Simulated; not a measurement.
## Geometry relaxation of Si5C4 (part 1 of 3)

Si5C4 (slab, 9 atoms in the cell), computed with DFT PBE, scalar-relativistic, plane waves, PAW, PAW set soft_1, spin-polarised.

The structure derives from an entry of the Crystallography Open Database. The input holds or restrains some coordinates. Forces given for the steps count only the free coordinates. Figures and captions count atoms from 1; the log counts them from 0 in places.

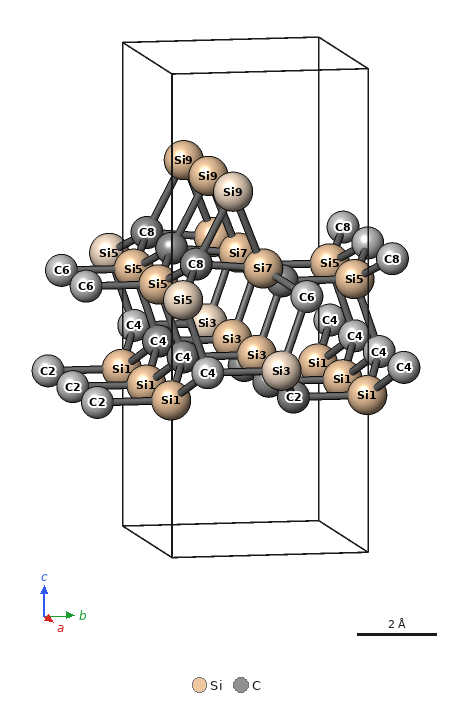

**Figure 1.** The structure as given in the input (ball-and-stick view of the 2 × 1 repeat of the cell, with the vacuum cut short, seen slightly off an axis; neighbours outside the cell are drawn fainter; atoms are numbered from 1 in the order of the input). An atom can appear more than once, as a periodic image.

The input:
```yaml
crystal:
  lattice:
    - [3.0920147377, 0.0, 0.0]
    - [0.0, 5.07382095, 0.0]
    - [0.0, 0.0, 18.9686852044]
  atoms:
    - { symbol: Si, position: [0.0, 0.9954360498, 0.2108738669] }
    - { symbol: C, position: [0.0, 0.6195639502, 0.2108738669] }
    - { symbol: Si, position: [0.5, 0.4954360498, 0.2579297257] }
    - { symbol: C, position: [0.5, 0.1195639502, 0.2579297257] }
    - { symbol: Si, position: [0.5, 0.9936729075, 0.3565277077] }
    - { symbol: C, position: [0.5, 0.6250368441, 0.3569005348] }
    - { symbol: Si, position: [0.0, 0.465051004, 0.3853429996] }
    - { symbol: C, position: [0.0, 0.1238203333, 0.3937376325] }
    - { symbol: Si, position: [0.1666666667, 0.290487, 0.4935858882], spin: 2.0 }
basis:
  ecutwfc: 420
kpoints:
  mp_grid: { grid: [9, 5, 1] }
hamiltonian:
  xc: pbe
  pseudopotentials: { kind: paw, paw: { folder: soft_1 } }
scf:
  occupations: { method: gaussian, width: 0.05 }
output:
  forces: true
  eigenvalues: true
  populations: true
  write_density: true
  write_potential: true
  elf: true
  volumetric_format: npy
magnetization:
  spin_polarized: true
relax:
  adjacent_minimum: "off"
  f_tol: 0.025
  max_steps: 16
  constraints: [{ sites: [0, 1, 2, 3, 4, 5, 6, 7] }, { sites: [8], fix: xy }]
efield:
  axis: 3
  dipole_correction: true
  ramp_width: 0.04
```

Command:
```bash
dft run input.yaml --threads 2 --pin off --max-ram 6144MiB --backend cpu --events-out ev --progress --plain --runs-dir out
```

The program's output:
```
Engine: dft, x86_64-unknown-linux-gnu
Pseudopotentials: kind: paw
Pseudopotential: Si, paw, valence charge 4, recommended cutoff 420 eV (normal), [file]
Pseudopotential: C, paw, valence charge 4, recommended cutoff 420 eV (normal), [file]
Functional definition: PBE
  parameter kappa = 0.804
  parameter beta = 0.06672455060314922
  exchange = pbe_x(kappa = kappa, mu = beta*pi^2/3)
  correlation = pbe_c(beta = beta)
Crystal: 9 atoms, lattice volume = 297.587 Å³
Basis set: ecut = 420 eV, 5805 PW (Γ), exchange–correlation on 48×72×256 points (8 copies of the dense FFT grid, shifted against one another)
Bands: 28, of which v1, the nominal top of the filled ones, is band 18 counted from 1 (17 counted from 0)
Symmetry: 1 space group operations
k-points: 23 of 45 (time reversal used)
Non-local potential: Si, projectors of the file, l = 0: 2, l = 1: 2, l = 2: 1
Non-local potential: C, projectors of the file, l = 0: 2, l = 1: 2, l = 2: 1
PAW form: soft (Blöchl's): semilocal exchange-correlation on the pseudo side does not see the compensation charge
PAW one-centre angular grid: Si, 110 points (default); XC on 64 Gauss nodes
PAW one-centre angular grid: C, 110 points (default); XC on 64 Gauss nodes
Initial density: superposition of atomic densities (neutral atoms: chi_scale 0, normalization atom)
Starting moments: Σ|m| = 2 μB on 1 of 9 sites
Initial wavefunctions: pseudopotential atomic-orbital guess
Functional: x = pbe(κ = 0.804, μ = 0.2195149727645171), c = pbe(β = 0.06672455060314922)
SCF iter   1: F=—  HF=-4186.665744 eV  |F-HF|=—  |Δ(HF+E_count)|=         —  Δρ=4.36e-2 (↑4.36e-2 ↓4.25e-2)  dr2=3.52e1  dr2_m=2.45e-1  M=0.446 μB ∫|m|=0.558 μB  β_m=0.30  ethr=3.10e-3  p=0.000 e·Å  D=3.41e-8 V/Å  ΔV_dip=-0.00 eV  dr2_dipole=2.54e-1  V_vac-E_F(+/−)=6.88/6.88 eV  ⟨swp⟩=10.4  Hψ=9864  notcnv=0  defer=35
efield: sawtooth ramp at fractional position 0.8322 (placed from the atoms, in the widest stretch of the axis that holds none; the zero of the levels goes with the place), width 0.0400; the density the first Hamiltonian is built on has a dipole p = 0.000 e·Å; the dipole correction subtracts the counter field D = 3.41e-8 V/Å, which shifts the + side's vacuum level by -0.00 eV against the − side's; the planar-averaged density in the ramp window peaks in size at 1.4e-7 e/Å³
preconditioner: auto → LDOS  [metal: Δε(μ)=0.016 eV  Ē_g=11.544 eV  σ=0.050 eV  W_gap=0.18  n_scr=28 (ndim 8)  ℏωp=12.9 eV  f_vac=0.514  D(μ)=2.56/eV (n_scr^D=8)]
spin=Collinear: LDOS preconditioning applied to the charge; magnetization (m = ρ↑ − ρ↓) channel mixes plain (no charge-response kernel on spin).
SCF iter   2: F=—  HF=-4180.313531 eV  |F-HF|=—  |Δ(HF+E_count)|=    6.35e0  Δρ=2.34e-2 (↑2.34e-2 ↓2.02e-2)  dr2=2.34e1  dr2_m=1.05e-1  M=0.889 μB ∫|m|=0.919 μB  β_m=0.30  ethr=3.10e-3  p=-0.197 e·Å  D=-1.20e-1 V/Å  ΔV_dip=2.27 eV  dr2_dipole=9.56e0  V_vac-E_F(+/−)=7.10/4.83 eV  ⟨swp⟩=5.5  Hψ=3964  notcnv=0  defer=183  κ⁻¹=1.0e0(r=1)
SCF iter   3: F=—  HF=-4179.284328 eV  |F-HF|=—  |Δ(HF+E_count)|=    1.03e0  Δρ=1.80e-2 (↑1.80e-2 ↓1.64e-2)  dr2=7.06e0  dr2_m=7.61e-2  M=0.487 μB ∫|m|=0.564 μB  β_m=0.30  ethr=3.10e-3  p=-0.033 e·Å  D=-1.99e-2 V/Å  ΔV_dip=0.38 eV  dr2_dipole=5.73e-1  V_vac-E_F(+/−)=6.00/5.63 eV  ⟨swp⟩=3.8  Hψ=2723  notcnv=0  defer=190  κ⁻¹=1.0e-1(r=2)
SCF iter   4: F=—  HF=-4177.989923 eV  |F-HF|=—  |Δ(HF+E_count)|=    1.29e0  Δρ=7.03e-3 (↑7.03e-3 ↓5.79e-3)  dr2=7.66e-1  dr2_m=4.01e-2  M=0.512 μB ∫|m|=0.563 μB  β_m=0.30  ethr=3.10e-3  p=-0.000 e·Å  D=-2.71e-4 V/Å  ΔV_dip=0.01 eV  dr2_dipole=1.80e-1  V_vac-E_F(+/−)=5.10/5.10 eV  ⟨swp⟩=3.8  Hψ=2809  notcnv=0  defer=204  κ⁻¹=3.5e-3(r=3)
SCF iter   5: F=—  HF=-4177.972967 eV  |F-HF|=—  |Δ(HF+E_count)|=   1.70e-2  Δρ=4.08e-3 (↑4.04e-3 ↓4.08e-3)  dr2=1.65e-1  dr2_m=2.54e-2  M=0.465 μB ∫|m|=0.502 μB  β_m=0.30  ethr=2.13e-3  p=0.042 e·Å  D=2.58e-2 V/Å  ΔV_dip=-0.49 eV  dr2_dipole=1.29e-2  V_vac-E_F(+/−)=4.83/5.32 eV  ⟨swp⟩=3.3  Hψ=1821  notcnv=0  defer=201  κ⁻¹=1.1e-3(r=4)
SCF iter   6: F=—  HF=-4177.981995 eV  |F-HF|=—  |Δ(HF+E_count)|=   9.03e-3  Δρ=2.91e-3 (↑2.43e-3 ↓2.91e-3)  dr2=7.31e-2  dr2_m=1.55e-2  M=0.438 μB ∫|m|=0.469 μB  β_m=0.30  ethr=4.58e-4  p=0.037 e·Å  D=2.25e-2 V/Å  ΔV_dip=-0.43 eV  dr2_dipole=3.23e-2  V_vac-E_F(+/−)=4.78/5.21 eV  ⟨swp⟩=3.7  Hψ=2087  notcnv=0  defer=201  κ⁻¹=5.6e-4(r=5)
SCF iter   7: F=—  HF=-4177.993610 eV  |F-HF|=—  |Δ(HF+E_count)|=   1.16e-2  Δρ=2.03e-3 (↑1.86e-3 ↓2.03e-3)  dr2=2.14e-2  dr2_m=8.98e-3  M=0.429 μB ∫|m|=0.455 μB  β_m=0.30  ethr=2.03e-4  p=0.024 e·Å  D=1.43e-2 V/Å  ΔV_dip=-0.27 eV  dr2_dipole=7.98e-3  V_vac-E_F(+/−)=4.87/5.14 eV  ⟨swp⟩=1.7  Hψ=1205  notcnv=0  defer=196  κ⁻¹=1.7e-5(r=6)
SCF iter   8: F=—  HF=-4178.002873 eV  |F-HF|=—  |Δ(HF+E_count)|=   9.26e-3  Δρ=1.40e-3 (↑1.40e-3 ↓1.40e-3)  dr2=1.42e-3  dr2_m=5.21e-3  M=0.430 μB ∫|m|=0.453 μB  β_m=1.08  ethr=5.94e-5  p=0.012 e·Å  D=7.58e-3 V/Å  ΔV_dip=-0.14 eV  dr2_dipole=1.85e-4  V_vac-E_F(+/−)=4.90/5.05 eV  ⟨swp⟩=2.7  Hψ=1906  notcnv=0  defer=196
Mixer restart at iter 8: flushing history
spin-set hold released at iteration 8 (site moments contracting): the magnetisation degrees of freedom join the quasi-Newton model from the next iteration; the mixer history was flushed
SCF iter   9: F=—  HF=-4178.017197 eV  |F-HF|=—  |Δ(HF+E_count)|=   1.43e-2  Δρ=4.47e-4 (↑4.29e-4 ↓4.47e-4)  dr2=3.10e-3  dr2_m=3.70e-4  M=0.385 μB ∫|m|=0.413 μB  β_m=0.36  ethr=3.94e-6  p=0.012 e·Å  D=7.47e-3 V/Å  ΔV_dip=-0.14 eV  dr2_dipole=1.04e-3  V_vac-E_F(+/−)=4.93/5.07 eV  ⟨swp⟩=3.5  Hψ=3023  notcnv=0  defer=196
density mixer auto → msr1: a metal under ldos (density of states about μ 0.72 of a free-electron gas's, 28 screened modes)
SCF iter  10: F=—  HF=-4178.017123 eV  |F-HF|=—  |Δ(HF+E_count)|=   7.33e-5  Δρ=3.58e-4 (↑3.46e-4 ↓3.58e-4)  dr2=1.57e-3  dr2_m=2.60e-4  M=0.387 μB ∫|m|=0.416 μB  β_m=0.68  ethr=3.94e-6  p=0.012 e·Å  D=7.09e-3 V/Å  ΔV_dip=-0.13 eV  dr2_dipole=5.17e-4  V_vac-E_F(+/−)=4.93/5.07 eV  ⟨swp⟩=1.0  Hψ=1164  notcnv=0  defer=196
SCF iter  11: F=—  HF=-4178.017767 eV  |F-HF|=—  |Δ(HF+E_count)|=   6.43e-4  Δρ=1.26e-4 (↑1.26e-4 ↓1.12e-4)  dr2=9.25e-6  dr2_m=3.69e-5  M=0.388 μB ∫|m|=0.428 μB  β_m=0.84  ethr=3.94e-6  p=0.010 e·Å  D=6.01e-3 V/Å  ΔV_dip=-0.11 eV  dr2_dipole=1.23e-7  V_vac-E_F(+/−)=4.94/5.05 eV  ⟨swp⟩=2.5  Hψ=1826  notcnv=0  defer=196
SCF iter  12: F=—  HF=-4178.017904 eV  |F-HF|=—  |Δ(HF+E_count)|=   1.38e-4  Δρ=9.64e-5 (↑9.64e-5 ↓9.16e-5)  dr2=6.57e-6  dr2_m=2.35e-5  M=0.389 μB ∫|m|=0.436 μB  β_m=0.92  ethr=2.57e-8  p=0.010 e·Å  D=5.93e-3 V/Å  ΔV_dip=-0.11 eV  dr2_dipole=2.19e-6  V_vac-E_F(+/−)=4.94/5.05 eV  ⟨swp⟩=28.9  Hψ=18792  notcnv=0
SCF iter  13: F=—  HF=-4178.018009 eV  |F-HF|=—  |Δ(HF+E_count)|=   1.05e-4  Δρ=7.44e-5 (↑7.44e-5 ↓6.92e-5)  dr2=1.54e-5  dr2_m=1.34e-5  M=0.392 μB ∫|m|=0.446 μB  β_m=0.96  ethr=1.82e-8  p=0.010 e·Å  D=5.98e-3 V/Å  ΔV_dip=-0.11 eV  dr2_dipole=5.91e-6  V_vac-E_F(+/−)=4.94/5.05 eV  ⟨swp⟩=18.0  Hψ=14977  notcnv=0
SCF iter  14: F=—  HF=-4178.018118 eV  |F-HF|=—  |Δ(HF+E_count)|=   1.09e-4  Δρ=4.47e-5 (↑4.47e-5 ↓3.01e-5)  dr2=1.90e-5  dr2_m=2.16e-6  M=0.395 μB ∫|m|=0.466 μB  β_m=0.86  ethr=1.82e-8  p=0.010 e·Å  D=6.17e-3 V/Å  ΔV_dip=-0.12 eV  dr2_dipole=1.86e-6  V_vac-E_F(+/−)=4.94/5.06 eV  ⟨swp⟩=19.0  Hψ=15548  notcnv=0
SCF iter  15: F=—  HF=-4178.018130 eV  |F-HF|=—  |Δ(HF+E_count)|=   1.14e-5  Δρ=1.61e-5 (↑8.75e-6 ↓1.61e-5)  dr2=2.83e-6  dr2_m=1.26e-7  M=0.397 μB ∫|m|=0.474 μB  β_m=0.78  ethr=1.82e-8  p=0.010 e·Å  D=6.30e-3 V/Å  ΔV_dip=-0.12 eV  dr2_dipole=2.62e-7  V_vac-E_F(+/−)=4.94/5.06 eV  ⟨swp⟩=14.1  Hψ=13370  notcnv=0
SCF iter  16: F=—  HF=-4178.018130 eV  |F-HF|=—  |Δ(HF+E_count)|=   4.90e-7  Δρ=5.15e-6 (↑5.15e-6 ↓3.23e-6)  dr2=2.43e-7  dr2_m=2.60e-8  M=0.397 μB ∫|m|=0.476 μB  β_m=0.81  ethr=7.86e-9  p=0.010 e·Å  D=6.34e-3 V/Å  ΔV_dip=-0.12 eV  dr2_dipole=6.01e-9  V_vac-E_F(+/−)=4.94/5.06 eV  ⟨swp⟩=15.3  Hψ=11685  notcnv=0
SCF iter  17: F=—  HF=-4178.018130 eV  |F-HF|=—  |Δ(HF+E_count)|=   1.48e-7  Δρ=1.89e-6 (↑1.84e-6 ↓1.89e-6)  dr2=2.58e-8  dr2_m=6.57e-9  M=0.397 μB ∫|m|=0.476 μB  β_m=0.87  ethr=6.75e-10  p=0.010 e·Å  D=6.33e-3 V/Å  ΔV_dip=-0.12 eV  dr2_dipole=6.62e-10  V_vac-E_F(+/−)=4.94/5.06 eV  ⟨swp⟩=13.7  Hψ=9699  notcnv=0
SCF iter  18: F=-4178.018130 eV  HF=-4178.018130 eV  |F-HF|=2.46e-9  |Δ(HF+E_count)|=   3.41e-8  Δρ=9.56e-7 (↑9.56e-7 ↓8.06e-7)  dr2=8.99e-9  dr2_m=1.42e-9  M=0.397 μB ∫|m|=0.476 μB  ethr=7.17e-11  p=0.010 e·Å  D=6.33e-3 V/Å  ΔV_dip=-0.12 eV  dr2_dipole=2.78e-11  V_vac-E_F(+/−)=4.94/5.06 eV  ⟨swp⟩=12.6  Hψ=9100  notcnv=0
SCF 1 converged in 18 iterations: F = -4178.018130 eV  dr2 = 8.99e-9
  greatest PAW one-centre occupation: 0.706 electrons in one spin orbital (limit 2), on the Si atom at site 8 (counted from 0), in its partial waves of l = 0
relax step   1: F+E_penalty+E_count = -4178.01813034 eV  Δ(F+E_penalty+E_count) = +0.000e0 eV  max|allowed force component| = 2.218e-1 eV/Å  Δτ_max = 0.0000 Å  (18 SCF iters, dr2 threshold 1.56e-5 eV, accepted)
Initial density: handed on by an earlier stage of this run
Starting moments: Σ|m| = 2 μB on 1 of 9 sites; this step starts from the density that it was given
Initial wavefunctions: those handed on with the density
iter 1 solved again at ethr=1.77e-6 eV; its pass at ethr=3.10e-3 eV (dr2=6.37e-4 eV) is discarded
```

Timing: the PBE relaxation behind this (9 atoms in its input) needed 2.3 min of wall time on 2 threads of AMD EPYC 7R43 (Zen 3), with a peak memory of 0.72 GiB. The host was shared, and the program was a development build.
